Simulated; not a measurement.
# SnS2 (I-42d): the dielectric response by several routes, part 2 of 2

Wanted: ε∞ of SnS2 (I-42d) from perturbation theory, a sum over states and the RPA step of G0W0, with cost.

Linear response on LDA, plane waves, PAW. Known limits of the many-body steps: not at the basis limit; no spin-orbit coupling.

So far. Step 2 (Response to a homogeneous field): One over ε∞ averages 0.17, somewhat under the quarter of exact exchange in PBE0. Step 3 (Independent-particle spectrum): The sum gives ε∞ = 7.07 and 6.65 without local fields.

### 3. Independent-particle spectrum (continued)

Level of this step: independent-particle optics on LDA, plane waves, PAW; PAW set soft_1.

The ε₂ has structure finer than the step of the table below, so its rows give means over 2 eV, whole bins alone (the curve runs from 0 to 25 eV). Peaks (eV: height): xx=yy 2.7: 6.31, 5.0: 11.1; zz 3.1: 6.32, 4.9: 10.9, 6.6: 5.68, 11.0: 3.79.

Independent particles, no local fields, Gaussian width 0.2 eV. The ε₂ by photon energy; means over each step:

```tsv
photon energy (eV)	xx=yy	zz
2	1.89	2.20
4	6.63	6.18
6	8.14	5.26
8	4.33	4.32
10	2.22	2.93
12	1.15	1.82
14	0.723	0.691
16	0.378	0.435
18	0.220	0.231
20	0.124	0.159
22	0.0714	0.0668
24	0.104	0.0867
```

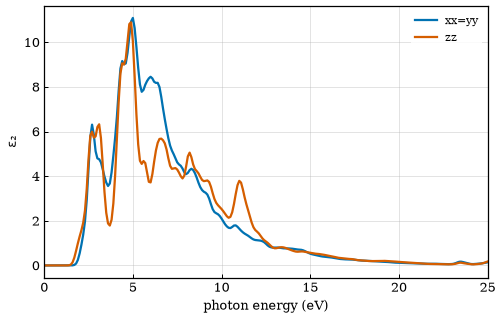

ε₂, plotted against photon energy.

The loss function has structure finer than the step of the table below, so its rows give means over 2.5 eV, whole bins alone (the curve runs from 0 to 25 eV). Peaks (eV: height): xx=yy 16.80: 3.49; zz 17.60: 3.47.

Independent particles, no local fields, Gaussian width 0.2 eV. Table of loss function by photon energy; means over each step:

```tsv
photon energy (eV)	xx=yy	zz
2.5	0.0313	0.0450
5.0	0.0858	0.124
7.5	0.185	0.208
10.0	0.328	0.320
12.5	0.724	0.496
15.0	1.65	1.53
17.5	2.89	2.84
20.0	0.877	1.04
22.5	0.236	0.216
```

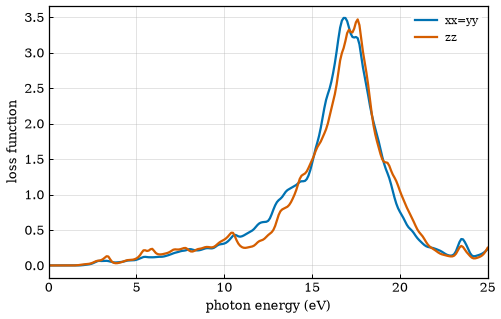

Loss function, plotted against photon energy.

### 4. RPA screening from the G0W0 run

Now the one-shot GW correction: screening in the RPA, then the self-energy of the levels asked for. This step takes PAW set soft_1 files.

This step: G0W0 on LDA, plane waves, PAW; PAW set soft_1.

Input file input.yaml:

```yaml
crystal:
  lattice:
    - [-2.9632485248, 2.9632485248, 4.9111193577]
    - [2.9632485248, -2.9632485248, 4.9111193577]
    - [2.9632485248, 2.9632485248, -4.9111193577]
  atoms:
    - { symbol: Sn, position: [0.75, 0.25, 0.5] }
    - { symbol: Sn, position: [0.0, 0.0, 0.0] }
    - { symbol: S, position: [0.875, 0.880262, 0.505262] }
    - { symbol: S, position: [0.119738, 0.625, 0.994738] }
    - { symbol: S, position: [0.375, 0.369738, 0.494738] }
    - { symbol: S, position: [0.630262, 0.125, 0.005262] }
kpoints:
  mp_grid: { grid: [4, 4, 4] }
hamiltonian:
  xc: lda
  pseudopotentials: { kind: paw, paw: { folder: soft_1 }, xc_functional: pbe }
scf:
  occupations: { method: fixed }
gw:
  n_empty_bands: 1025
  ecut_chi: 190.0
  qp_bands: [v2, c2]
  qp_kpoints: band_edges
  screening: { model: contour_deformation }
```

On the command line:

```sh
$ dft run input.yaml --threads 2 --pin off --max-ram 73728MiB --backend cuda --events-out ev --progress --plain --runs-dir out --devices 1 --max-vram 13GiB
```

Numbers of over 12 decimals in the logs are rounded to 6 here.

The log of the run:

```text
GPUs: using 1 of 1 available (devices: 1).
[...]
GPU FFT provider: cuFFT
GPU libraries: cuBLAS 13.8.2, cuFFT 12.4.0, cuSOLVER 12.3.4
Crystal: 6 atoms, lattice volume = 172.495 Å³
Basis set: ecut = 420 eV, 3365 PW (Γ)
Bands: 32, of which v1, the nominal top of the filled ones, is band 26 counted from 1 (25 counted from 0)
Symmetry: 8 space group operations
[...]
k-points: 13 of 64 (time reversal used)
[...]
1    28      6.4665   -10.2317    -4.1504   -14.9651  0.7556     7.0562     7.0493  root
[...]
12    25      3.1747   -17.8362     2.4190   -14.5807  0.7163     2.3174     2.3382  root
    12    26      3.1747   -17.8362     2.4190   -14.5807  0.7163     2.3174     2.3382  root
    12    27      6.0712   -10.4315    -4.0622   -15.0910  0.7619     6.6749     6.6685  root
    12    28      6.0712   -10.4315    -4.0622   -15.0910  0.7619     6.6749     6.6685  root
[key lines of the parts left out:]
SCF converged after 8 iterations
Free energy (F): -15238.806307 eV
Fermi energy:    3.550109 eV
```

Elapsed: 3.4 min, on 1 × NVIDIA H100 80GB HBM3 (shared by 6 runs) with 2 threads of AMD EPYC 7R13 (Zen 3), shared host; peak memory 4.2 GiB.

This step gave:

```
bands summed                                 : 1051
RPA ε∞ on this mesh (eigenvalues)            : 5.362, 5.362, 5.838
plane waves in the screening matrix          : 1023
G0W0 gap on the mesh                         : 2.954 eV
k of the valence top                         : 0, 0, 0
k of the conduction bottom                   : 0, 0, 0
starting gap on the mesh                     : 1.713 eV
least direct G0W0 gap on the computed points : 2.954 eV
```

The gap on the mesh goes from 1.71 eV to 2.95 eV, a correction of +1.24 eV. Between the two edge states, bare exchange in place of the xc potential would open the gap by 6.78 eV, and correlation takes back 5.54 eV.

Mean over the mesh in bins of 0.25 1/Å. Table of static inverse dielectric function, diagonal by length of q+G:

```tsv
length of q+G (Å⁻¹)	static inverse dielectric function, diagonal
0.33	0.213
1.02	0.400
1.75	0.614
2.50	0.768
3.25	0.858
4.00	0.917
4.75	0.953
5.50	0.973
6.25	0.985
6.97	0.992
```

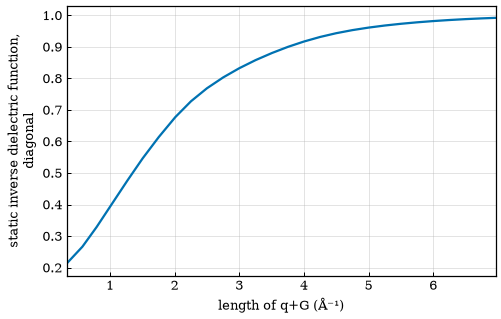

Static inverse dielectric function, diagonal against length of q+G.

### 5. The values together

Times are wall times on 1 × NVIDIA H100 80GB HBM3 (shared by 6 runs) with 2 threads of AMD EPYC 7R13 (Zen 3), shared host, good to a factor of about two.

```tsv
method	mesh	ε∞, low	middle	high	mean	time
perturbation theory (local fields and xc kernel)	6×6×6 (response on 216 points)	5.61	5.61	6.04	5.75	77 s
sum over states (no local fields)	6×6×6	6.65	7.07	7.07	6.93	26 s
RPA with local fields, on the GW mesh	4×4×4	5.36	5.36	5.84	5.52	3.4 min
```

### 6. Summary of results

```
perturbation theory (local fields and xc kernel) : 5.61, 5.61, 6.04
sum over states (no local fields)                : 6.65, 7.07, 7.07
RPA with local fields, on the GW mesh            : 5.36, 5.36, 5.84
```

In words: Mean Born effective charge: Sn1 3.14, S3 -1.57 e. Distinct peaks of the ε₂ (xx=yy) stand at 2.7 and 5.0 eV; the one at 5 eV is strongest. The loss function (xx=yy) has its highest peak at 16.8 eV. The sum without local fields gives 6.93 in the mean against 5.75 by perturbation theory; local fields lower ε∞ and the xc kernel gives part of it back, though the sum also carries the error of its own mesh. The RPA values on the 4×4×4 mesh average 0.96 times those of perturbation theory (means 5.52 and 5.75). Without the xc kernel RPA should lie a little lower, as the mean does. LDA usually puts the gap too low, which tends to raise ε∞. Ions are clamped, so the lattice part of the static constant is not in these numbers.

[Paths, hosts, dates, memory and timing lines, banners, echoed tables and standing remarks are left out of the program output.]

[Logs are printed without paths, hosts, clocks, repeated set-up lines and the standing remarks that a program may print on its own settings, such as how far it seeks lower states.]

[Runs of the session that timed out or met a known fault of the program may be left out.]

[Cells called generated may have been cut or substituted from an entry of the Crystallography Open Database or the Materials Project.]

[Hosts, paths, dates, database ids (printed as entryN), source tags and the programs' standing remarks are cut or masked in the printed files.]
